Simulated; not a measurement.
# BH4 (doublet): from Hartree-Fock to the top rungs at distance B1–H4 along a hydrogen transfer = 1.276 Å, cc-pVDZ, part 2 of 2

Gaussian basis; cc-pVDZ, core rule «outside noble gas», up to 1 orbitals frozen.

**10. CCSDTQ on UHF**

in.yaml

```yaml
crystal:
  periodic: [false, false, false]
  atoms:
    - {symbol: B, position_ang: [-0.156768, 0.000000, 0.000000]}
    - {symbol: H, position_ang: [-0.753501, 1.033571, 0.000000]}
    - {symbol: H, position_ang: [-0.753501, -1.033571, 0.000000]}
    - {symbol: H, position_ang: [1.119232, 0.000000, 0.000000]}
    - {symbol: H, position_ang: [2.069232, 0.000000, 0.000000]}
basis:
  gaussian: {orbitals: cc-pVDZ}
magnetization: {spin_polarized: true, initial_magnetization: 1}
correlation: {method: ccsdtq, electrons: outside_noble_gas}
```

The run is started by

```console
dft run in.yaml --threads 2 --pin off --events-out ev --progress --plain --max-ram 16896MiB --backend cuda --devices 0, --max-vram 18GiB
```

Log:

```text
Functional definition: HF
  name "HF"
  cite "Fock, Z. Phys. 61, 126 (1930) doi:10.1007/BF01340294"
  parent pbe
  exchange = exact_x
  correlation = 0
601 factors; integrals over basis functions are off by at most 2.0e-7 eV
mean field evaluation 1: about -729.7671 eV, gradient 8.4e0 eV
mean field evaluation 2: about -729.7670 eV, gradient 8.4e0 eV
mean field evaluation 4: about -730.6442 eV, gradient 9.8e-1 eV
mean field evaluation 8: about -730.6655 eV, gradient 2.2e-3 eV
mean field evaluation 16: about -730.6655 eV, gradient 1.3e-6 eV
mean field evaluation 32: about -728.9396 eV, gradient 4.4e-1 eV
mean field -730.66553996 eV, -26.8514633306 hartree, gradient 1.3e-6 eV, S^2 0.766239; 1 other end points of the search recorded, 0 dependent functions left out
determinant -730.66553996 eV, -26.8514633306 hartree, with singles and doubles -734.16402863 eV, -26.9800304179 hartree
determinant -728.94622635 eV, -26.7882797208 hartree, with singles and doubles -732.86589098 eV, -26.9323247392 hartree
1 core orbitals not correlated: weight in the atoms' cores, before any rotation towards them, 1.000 or more for the frozen orbitals, at most 0.000 for the correlated occupied ones
reference -730.66553996 eV, -26.8514633306 hartree; 4, 3 occupied and 29, 30 virtual orbitals, 601 factors
second order -2.74795974 eV of doubles, -0.00000000 eV of singles
cycle   1  -3.29213227 eV  change   -5.4e-1 eV  update   5.2e-2
cycle   2  -3.55390314 eV  change   -2.6e-1 eV  update   2.1e-2
cycle   3  -3.56264055 eV  change   -8.7e-3 eV  update   6.2e-3
cycle   4  -3.56770933 eV  change   -5.1e-3 eV  update   2.8e-3
cycle   5  -3.56797378 eV  change   -2.6e-4 eV  update   1.2e-3
cycle   6  -3.56767834 eV  change    3.0e-4 eV  update   4.4e-4
cycle   7  -3.56790751 eV  change   -2.3e-4 eV  update   1.8e-4
cycle   8  -3.56795855 eV  change   -5.1e-5 eV  update   6.7e-5
cycle   9  -3.56793041 eV  change    2.8e-5 eV  update   3.1e-5
cycle  10  -3.56792697 eV  change    3.4e-6 eV  update   1.2e-5
cycle  11  -3.56792851 eV  change   -1.5e-6 eV  update   5.3e-6
cycle  12  -3.56793050 eV  change   -2.0e-6 eV  update   2.1e-6
cycle  13  -3.56793084 eV  change   -3.4e-7 eV  update   8.6e-7
Total energy: -734.23347080 eV, -26.9825823706 hartree
```

Run time: 7 s. Hardware: 1 × H100 (card shared with other runs) with 2 threads of AMD EPYC 7R13, shared host; peak host memory 0.86 GiB.

From the report: ⟨S²⟩ of the determinant 0.766 (pure doublet: 0.75); correlation -3.5679 eV; T1 0.011; largest double amplitude 0.05.

**11. CASSCF and MRCISD+Q, 3 electrons in 3 orbitals**

Edit in.yaml of step 10 so:

```diff
@@ -10,3 +10,3 @@
   gaussian: {orbitals: cc-pVDZ}
-magnetization: {spin_polarized: true, initial_magnetization: 1}
-correlation: {method: ccsdtq, electrons: outside_noble_gas}
+magnetization: {spin_polarized: false, initial_magnetization: 1}
+correlation: {method: fic_mrcisd_q, electrons: outside_noble_gas, active_space: {window: {electrons: 3, orbitals: 3}}}
```

The run is started by

```console
dft run in.yaml --threads 1 --pin off --events-out ev --progress --plain --max-ram 2816MiB --backend cpu
```

Log:

```text
Functional definition: HF
  name "HF"
  cite "Fock, Z. Phys. 61, 126 (1930) doi:10.1007/BF01340294"
  parent pbe
  exchange = exact_x
  correlation = 0
303 factors; integrals over basis functions are off by at most 1.2e-3 eV
mean field evaluation 1: about -729.7484 eV, gradient 9.8e0 eV
mean field evaluation 2: about -729.7483 eV, gradient 9.8e0 eV
mean field evaluation 4: about -730.4833 eV, gradient 8.9e-1 eV
mean field evaluation 8: about -730.5053 eV, gradient 1.2e-3 eV
mean field evaluation 16: about -728.8360 eV, gradient 4.7e-5 eV
mean field evaluation 32: about -728.8360 eV, gradient 1.4e-6 eV
mean field -730.50532717 eV, -26.8455756192 hartree, gradient 1.0e-6 eV, S^2 0.750000; 3 other end points of the search recorded, 0 dependent functions left out
reference -730.50532717 eV, -26.8455756192 hartree; 5, 4 occupied and 29, 30 virtual orbitals, 303 factors
state -731.02515284 eV, -26.8646788601 hartree
contracted CI cycle   1: correlation 0.00000000 eV, 0.0000000000 hartree, residual 1.41e1 eV
contracted CI cycle   2: correlation -2.95691652 eV, -0.1086646777 hartree, residual 2.33e0 eV
contracted CI cycle   3: correlation -3.03862693 eV, -0.1116674801 hartree, residual 5.44e-1 eV
contracted CI cycle   4: correlation -3.04335642 eV, -0.1118412857 hartree, residual 1.46e-1 eV
contracted CI cycle   5: correlation -3.04368701 eV, -0.1118534344 hartree, residual 5.22e-2 eV
contracted CI cycle   6: correlation -3.04373130 eV, -0.1118550622 hartree, residual 1.68e-2 eV
contracted CI cycle   7: correlation -3.04373631 eV, -0.1118552462 hartree, residual 5.10e-3 eV
contracted CI cycle   8: correlation -3.04373673 eV, -0.1118552618 hartree, residual 1.56e-3 eV
contracted CI cycle   9: correlation -3.04373677 eV, -0.1118552634 hartree, residual 4.79e-4 eV
state -731.02515284 eV, -26.8646788601 hartree; corrected -734.23970541 eV, -26.9828114884 hartree
state -730.86373917 eV, -26.8587470171 hartree
contracted CI cycle   1: correlation 0.00000000 eV, 0.0000000000 hartree, residual 1.43e1 eV
contracted CI cycle   2: correlation -3.08493698 eV, -0.1133693430 hartree, residual 2.40e0 eV
contracted CI cycle   3: correlation -3.18131826 eV, -0.1169112897 hartree, residual 6.31e-1 eV
contracted CI cycle   4: correlation -3.18854915 eV, -0.1171770201 hartree, residual 1.82e-1 eV
contracted CI cycle   5: correlation -3.18916996 eV, -0.1171998343 hartree, residual 6.13e-2 eV
contracted CI cycle   6: correlation -3.18924631 eV, -0.1172026400 hartree, residual 2.44e-2 eV
contracted CI cycle   7: correlation -3.18925651 eV, -0.1172030150 hartree, residual 8.49e-3 eV
contracted CI cycle   8: correlation -3.18925765 eV, -0.1172030568 hartree, residual 2.74e-3 eV
contracted CI cycle   9: correlation -3.18925777 eV, -0.1172030613 hartree, residual 8.26e-4 eV
state -730.86373917 eV, -26.8587470171 hartree; corrected -734.24766937 eV, -26.9831041584 hartree
state -730.86373917 eV, -26.8587470171 hartree; corrected -734.24766937 eV, -26.9831041584 hartree
the orbitals are reached from a further start. From the first start the search ends at -731.02515268 eV, -26.8646788542 hartree
WARN: the results are in doubt because another end's mean lies 0.161 eV lower, and its corrected mean 0.008 eV higher
Total energy: -734.24766937 eV, -26.9831041584 hartree
In doubt: another end's mean lies 0.161 eV lower, and its corrected mean 0.008 eV higher
```

Run time: 0.73 s. Hardware: 1 thread of AMD EPYC 7R13, shared host.

From the report: 9 determinants; active occupations 1.98, 1.00, 0.02. The program marks this result as in doubt; its last lines say why.

**12. CASSCF and NEVPT2, 3 electrons in 3 orbitals**

Edit in.yaml of step 11 so:

```diff
@@ -11,2 +11,2 @@
 magnetization: {spin_polarized: false, initial_magnetization: 1}
-correlation: {method: fic_mrcisd_q, electrons: outside_noble_gas, active_space: {window: {electrons: 3, orbitals: 3}}}
+correlation: {method: sc_nevpt2, electrons: outside_noble_gas, active_space: {window: {electrons: 3, orbitals: 3}}}
```

Launched as before.

Log:

```text
Functional definition: HF
  name "HF"
  cite "Fock, Z. Phys. 61, 126 (1930) doi:10.1007/BF01340294"
  parent pbe
  exchange = exact_x
  correlation = 0
303 factors; integrals over basis functions are off by at most 1.2e-3 eV
mean field evaluation 1: about -729.7484 eV, gradient 9.8e0 eV
mean field evaluation 2: about -729.7483 eV, gradient 9.8e0 eV
mean field evaluation 4: about -730.4833 eV, gradient 8.9e-1 eV
mean field evaluation 8: about -730.5053 eV, gradient 1.2e-3 eV
mean field evaluation 16: about -728.8360 eV, gradient 4.7e-5 eV
mean field evaluation 32: about -728.8360 eV, gradient 1.4e-6 eV
mean field -730.50532717 eV, -26.8455756192 hartree, gradient 1.0e-6 eV, S^2 0.750000; 3 other end points of the search recorded, 0 dependent functions left out
reference -730.50532717 eV, -26.8455756192 hartree; 5, 4 occupied and 29, 30 virtual orbitals, 303 factors
state -731.02515284 eV, -26.8646788601 hartree
state -731.02515284 eV, -26.8646788601 hartree; corrected -733.44126592 eV, -26.9534693783 hartree
state -730.86373917 eV, -26.8587470171 hartree
state -730.86373917 eV, -26.8587470171 hartree; corrected -733.41952953 eV, -26.9526705805 hartree
state -731.02515284 eV, -26.8646788601 hartree; corrected -733.44126592 eV, -26.9534693783 hartree
Total energy: -733.44126592 eV, -26.9534693783 hartree
```

It took 0.42 s on 1 thread of AMD EPYC 7R13, shared host.

From the report: 9 determinants; active occupations 1.98, 1.00, 0.02.

**13. CASSCF and MRCISD+Q, 7 electrons in 8 orbitals**

Edit in.yaml of step 12 so:

```diff
@@ -11,2 +11,2 @@
 magnetization: {spin_polarized: false, initial_magnetization: 1}
-correlation: {method: sc_nevpt2, electrons: outside_noble_gas, active_space: {window: {electrons: 3, orbitals: 3}}}
+correlation: {method: fic_mrcisd_q, electrons: outside_noble_gas, active_space: {window: {electrons: 7, orbitals: 8}, shells: [{species: B, l: s, shell: 2}, {species: B, l: p, shell: 2}, {species: H, l: s, shell: 1}]}}
```

The command is unchanged.

Log:

```text
Functional definition: HF
  name "HF"
  cite "Fock, Z. Phys. 61, 126 (1930) doi:10.1007/BF01340294"
  parent pbe
  exchange = exact_x
  correlation = 0
601 factors; integrals over basis functions are off by at most 2.0e-7 eV
mean field evaluation 1: about -729.7484 eV, gradient 9.8e0 eV
mean field evaluation 2: about -729.7483 eV, gradient 9.8e0 eV
mean field evaluation 4: about -730.4833 eV, gradient 8.9e-1 eV
mean field evaluation 8: about -730.5053 eV, gradient 1.2e-3 eV
mean field evaluation 16: about -728.8360 eV, gradient 4.7e-5 eV
mean field -730.50532971 eV, -26.8455757126 hartree, gradient 1.0e-6 eV, S^2 0.750000; 3 other end points of the search recorded, 0 dependent functions left out
reference -730.50532971 eV, -26.8455757126 hartree; 5, 4 occupied and 29, 30 virtual orbitals, 601 factors
state -732.00825870 eV, -26.9008073341 hartree
contracted CI cycle   1: correlation 0.00000000 eV, 0.0000000000 hartree, residual 1.20e1 eV
contracted CI cycle   2: correlation -2.03326489 eV, -0.0747211066 hartree, residual 2.67e0 eV
contracted CI cycle   3: correlation -2.13173535 eV, -0.0783398293 hartree, residual 5.74e-1 eV
contracted CI cycle   4: correlation -2.13627766 eV, -0.0785067560 hartree, residual 1.38e-1 eV
contracted CI cycle   5: correlation -2.13652182 eV, -0.0785157285 hartree, residual 3.18e-2 eV
contracted CI cycle   6: correlation -2.13653507 eV, -0.0785162155 hartree, residual 7.56e-3 eV
contracted CI cycle   7: correlation -2.13653583 eV, -0.0785162436 hartree, residual 1.87e-3 eV
contracted CI cycle   8: correlation -2.13653588 eV, -0.0785162454 hartree, residual 4.81e-4 eV
state -732.00825870 eV, -26.9008073341 hartree; corrected -734.22551568 eV, -26.9822900252 hartree
Total energy: -734.22551568 eV, -26.9822900252 hartree
Checks for a lower state left out: starts, orbital_swaps
```

It took 2.8 s on 1 thread of AMD EPYC 7R13, shared host; peak memory 0.26 GiB.

From the report: 990 determinants; active occupations 1.98, 1.98, 1.98, 1.00, 0.02, 0.02, 0.02, 0.01.

**14. CASSCF and NEVPT2, 7 electrons in 8 orbitals**

Edit in.yaml of step 13 so:

```diff
@@ -11,2 +11,2 @@
 magnetization: {spin_polarized: false, initial_magnetization: 1}
-correlation: {method: fic_mrcisd_q, electrons: outside_noble_gas, active_space: {window: {electrons: 7, orbitals: 8}, shells: [{species: B, l: s, shell: 2}, {species: B, l: p, shell: 2}, {species: H, l: s, shell: 1}]}}
+correlation: {method: sc_nevpt2, electrons: outside_noble_gas, active_space: {window: {electrons: 7, orbitals: 8}, shells: [{species: B, l: s, shell: 2}, {species: B, l: p, shell: 2}, {species: H, l: s, shell: 1}]}}
```

The command is unchanged.

Log:

```text
Functional definition: HF
  name "HF"
  cite "Fock, Z. Phys. 61, 126 (1930) doi:10.1007/BF01340294"
  parent pbe
  exchange = exact_x
  correlation = 0
601 factors; integrals over basis functions are off by at most 2.0e-7 eV
mean field evaluation 1: about -729.7484 eV, gradient 9.8e0 eV
mean field evaluation 2: about -729.7483 eV, gradient 9.8e0 eV
mean field evaluation 4: about -730.4833 eV, gradient 8.9e-1 eV
mean field evaluation 8: about -730.5053 eV, gradient 1.2e-3 eV
mean field evaluation 16: about -728.8360 eV, gradient 4.7e-5 eV
mean field -730.50532971 eV, -26.8455757126 hartree, gradient 1.0e-6 eV, S^2 0.750000; 3 other end points of the search recorded, 0 dependent functions left out
reference -730.50532971 eV, -26.8455757126 hartree; 5, 4 occupied and 29, 30 virtual orbitals, 601 factors
state -732.00825870 eV, -26.9008073341 hartree
state -732.00825870 eV, -26.9008073341 hartree; corrected -733.59628629 eV, -26.9591662717 hartree
Total energy: -733.59628629 eV, -26.9591662717 hartree
Checks for a lower state left out: starts, orbital_swaps
```

Wall time 1.9 s (1 thread of AMD EPYC 7R13, shared host).

From the report: 990 determinants; active occupations 1.98, 1.98, 1.98, 1.00, 0.02, 0.02, 0.02, 0.01.

**15. Full CI**

Edit in.yaml of step 14 so:

```diff
@@ -11,2 +11,2 @@
 magnetization: {spin_polarized: false, initial_magnetization: 1}
-correlation: {method: sc_nevpt2, electrons: outside_noble_gas, active_space: {window: {electrons: 7, orbitals: 8}, shells: [{species: B, l: s, shell: 2}, {species: B, l: p, shell: 2}, {species: H, l: s, shell: 1}]}}
+correlation: {method: fci, electrons: outside_noble_gas}
```

The run is started by

```console
dft run in.yaml --threads 2 --pin off --events-out ev --progress --plain --max-ram 16896MiB --backend cuda --devices 0, --max-vram 18GiB
```

Log:

```text
Functional definition: HF
  name "HF"
  cite "Fock, Z. Phys. 61, 126 (1930) doi:10.1007/BF01340294"
  parent pbe
  exchange = exact_x
  correlation = 0
601 factors; integrals over basis functions are off by at most 2.0e-7 eV
mean field evaluation 1: about -729.7484 eV, gradient 9.8e0 eV
mean field evaluation 2: about -729.7483 eV, gradient 9.8e0 eV
mean field evaluation 4: about -730.4834 eV, gradient 8.9e-1 eV
mean field evaluation 8: about -730.5053 eV, gradient 1.2e-3 eV
mean field evaluation 16: about -728.8360 eV, gradient 4.7e-5 eV
mean field evaluation 32: about -728.8360 eV, gradient 1.4e-6 eV
mean field -730.50532971 eV, -26.8455757126 hartree, gradient 1.0e-6 eV, S^2 0.750000; 3 other end points of the search recorded, 0 dependent functions left out
determinant -730.50532971 eV, -26.8455757126 hartree, with singles and doubles -734.16131198 eV, -26.9799305829 hartree
determinant -728.83600858 eV, -26.7842292926 hartree, with singles and doubles -732.86395398 eV, -26.9322535558 hartree
1 core orbitals not correlated: weight in the atoms' cores, before any rotation towards them, 1.000 or more for the frozen orbitals, at most 0.000 for the correlated occupied ones
reference -730.50532971 eV, -26.8455757126 hartree; 4, 3 occupied and 29, 30 virtual orbitals, 601 factors
state -734.23347985 eV, -26.9825827030 hartree
Total energy: -734.23347985 eV, -26.9825827030 hartree
```

Run time: 8.5 s. Hardware: 1 × H100 (card shared with other runs) with 2 threads of AMD EPYC 7R13, shared host; peak host memory 0.93 GiB.

From the report: 55,991,320 determinants, symmetry A1.

**16. How many determinants matter**

Natural occupations of the FCI state about the gap (report; correlated orbitals 1 to 10): 1.961, 1.956, 1.955, 0.993, 0.021, 0.019, 0.018, 0.017, 0.009, 0.009. The count of effectively unpaired electrons, Σ n²(2 − n)², is 1.03; a single determinant of this spin has 1.

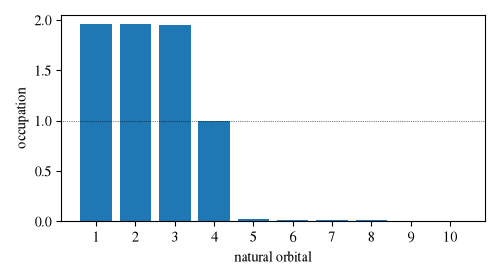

Natural occupations of the FCI state.

**17. Misses and costs**

The yardstick is full CI for this spin, exact in this basis with these frozen cores. Rows without a time come out of other runs: HF, MP2 and CCSD of CCSD(T), CCSDT of CCSDT(Q), CASSCF and MRCISD of the multireference runs. The times of RCCSD(T), UCCSD(T) include forces.

Differences are taken before rounding.

```csv
method,energy from the lowest RHF (meV),from FCI (meV),time
RHF,0.0,+3728.2,
UHF,-160.2,+3567.9,
RMP2,-2916.9,+811.2,
UMP2,-2908.2,+820.0,
CISD,-3523.4,+204.8,0.55 s
RCCSD,-3656.0,+72.1,
UCCSD,-3658.8,+69.3,
RCCSD(T),-3712.8,+15.3,1.4 s
UCCSD(T),-3712.8,+15.4,1.2 s
BCCD(T),-3712.8,+15.3,1.2 s
RCCSDT,-3726.3,+1.8,
UCCSDT,-3726.5,+1.7,
RCCSDT(Q),-3727.8,+0.4,4.7 s
UCCSDT(Q),-3727.8,+0.3,4 s
RCCSDTQ,-3728.1,+0.1,7.5 s (GPU)
UCCSDTQ,-3728.1,0.0,7 s (GPU)
CASSCF pair,-519.8,+3208.3,
NEVPT2 pair,-2935.9,+792.2,0.42 s
CASSCF valence,-1502.9,+2225.2,
NEVPT2 valence,-3091.0,+637.2,1.9 s
MRCISD valence,-3639.5,+88.7,
MRCISD+Q valence,-3720.2,+8.0,2.8 s
FCI,-3728.2,0,8.5 s (GPU)
```

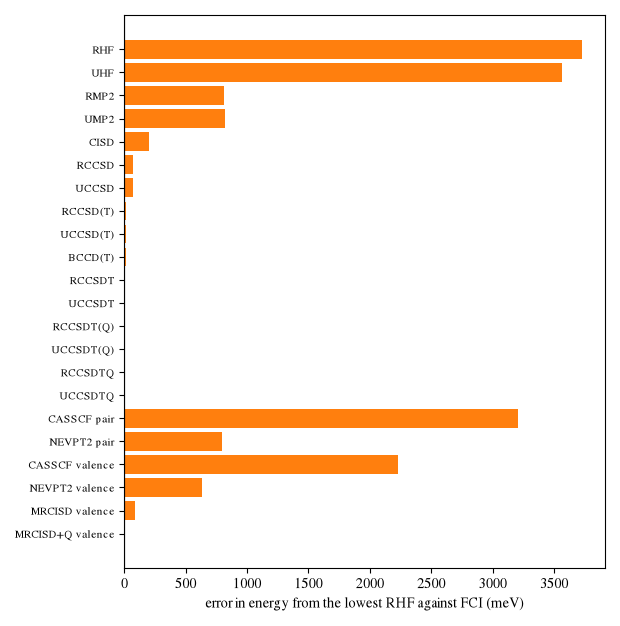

How far each level lands from FCI.

Some runs used a GPU and others CPU threads alone; cost is compared among the CPU runs only.

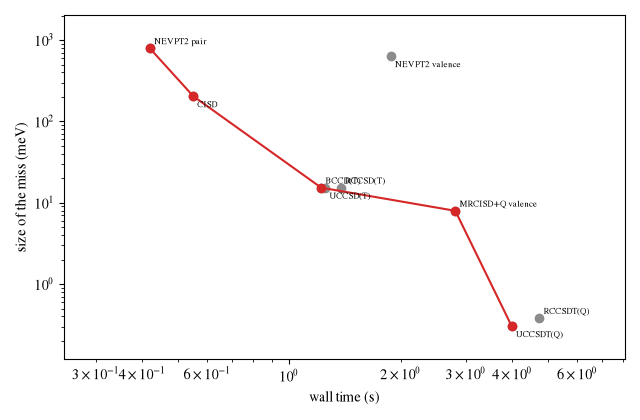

Accuracy for the time spent; red marks the levels that beat every quicker one drawn. Times are from a shared host.

Not comparable, so not listed: CASSCF and MRCISD+Q, 3 electrons in 3 orbitals (they don't share determinant, frozen orbitals or solution with the rows shown, or repeat one).

**18. Summary of results**

What follows sums up all 2 parts.

| quantity | value |
| --- | --- |
| FCI below the RHF energy | -3.7282 eV |
| RMP2 from FCI | +811.2 meV |
| UMP2 from FCI | +820.0 meV |
| RCCSD from FCI | +72.1 meV |
| RCCSD(T) from FCI | +15.3 meV |
| UCCSD(T) from FCI | +15.4 meV |
| RCCSDT(Q) from FCI | +0.4 meV |
| UCCSDT(Q) from FCI | +0.3 meV |
| NEVPT2 pair from FCI | +792.2 meV |
| NEVPT2 valence from FCI | +637.2 meV |
| MRCISD+Q valence from FCI | +8.0 meV |
| levels within 1 kcal/mol (43 meV) | RCCSD(T), UCCSD(T), BCCD(T), RCCSDT, UCCSDT, RCCSDT(Q), UCCSDT(Q), RCCSDTQ, UCCSDTQ, MRCISD+Q valence |
| T1 diagnostic | 0.020 |
| effectively unpaired electrons | 1.03 |

In words: RCCSD(T) lands +15.3 meV from the yardstick (0.4 % of the correlation energy). One determinant dominates. Of the multireference levels listed MRCISD+Q valence comes nearest in total energy (+8.0 meV), which doesn't show that its space is the better one. These misses are within one basis, not against nature; the frozen cores of restricted and unrestricted runs differ, which can shift their rows.

UCCSDT(Q) reaches 0.3 meV from the reference in 4 s; the quickest level in the cost chart, NEVPT2 pair, takes 0.42 s and misses by 792.2 meV.
